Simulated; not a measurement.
# Formation energy of V_Br in KBr

A Br vacancy (V_Br) in KBr (Fm3̄m), in a supercell of 54 atoms, by HSE06. Formation energies are given with chemical potentials of the pure elements. For Br this is the Br-rich limit, where the defect costs the most; under K-rich conditions every energy is 3.86 eV lower. The solid line is the lowest formation energy, dotted lines continue each charge state, and the slope is the charge.

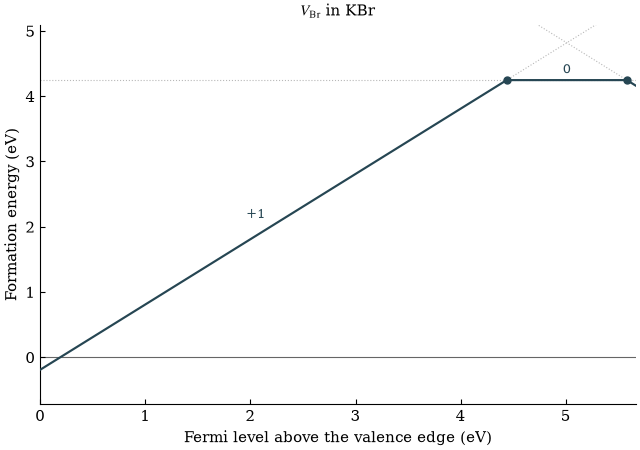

From the valence edge to the conduction edge the lowest charge state goes +1 → 0 → −1. The transition levels are ε(+1/0) = 4.44 eV and ε(0/−1) = 5.58 eV, counted from the valence edge. ε(0/−1) lies so close to a band edge that a cell of 54 atoms can't tell it from a shallow level. The formation energy is negative below about 0.2 eV; the crystal would take up the defect until the Fermi level leaves that range.

Charge states from +1 to −1 were run. The corrections for finite cell size reach 0.40 eV. The gap is 5.67 eV in HSE06.

Unless a measurement is named, the values are calculated.

Wall times in the study that this comes from, which may hold more runs than are used here, all on 8 threads of Arm Neoverse V2, shared host:

| run | level | formula | atoms | charge | k-mesh | cutoff | wall time |
| --- | --- | --- | --- | --- | --- | --- | --- |
| relaxation of atoms, from a saved state | HSE06 | K27Br26 | 53 | -1 | 1×1×1 | 420 eV | 2.4 min |
| relaxation of atoms, from a saved state | HSE06, spin-polarised | K27Br26 | 53 | 0 | 1×1×1 | 420 eV | 4.4 min |
| relaxation of atoms, from a saved state | HSE06 | K27Br26 | 53 | +1 | 1×1×1 | 420 eV | 2.3 min |
| SCF, from a saved state | HSE06 | K27Br26 | 53 | -1 | 1×1×1 | 420 eV | 4.2 min |
| SCF and fields at the nuclei, from a saved state | HSE06, spin-polarised | K27Br26 | 53 | 0 | 1×1×1 | 420 eV | 7.9 min |
| SCF, from a saved state | HSE06 | K27Br26 | 53 | +1 | 1×1×1 | 420 eV | 3.8 min |
| SCF and bands | HSE06 | KBr | 2 | 0 | 3×3×3 | 420 eV | 2.1 min |
| place-levels (post-processing) | HSE06 | K27Br26 | 53 | 0 | – | – | 0.15 s |

Each time is that of one step. Some steps read the files of earlier runs, which need not all be listed here.
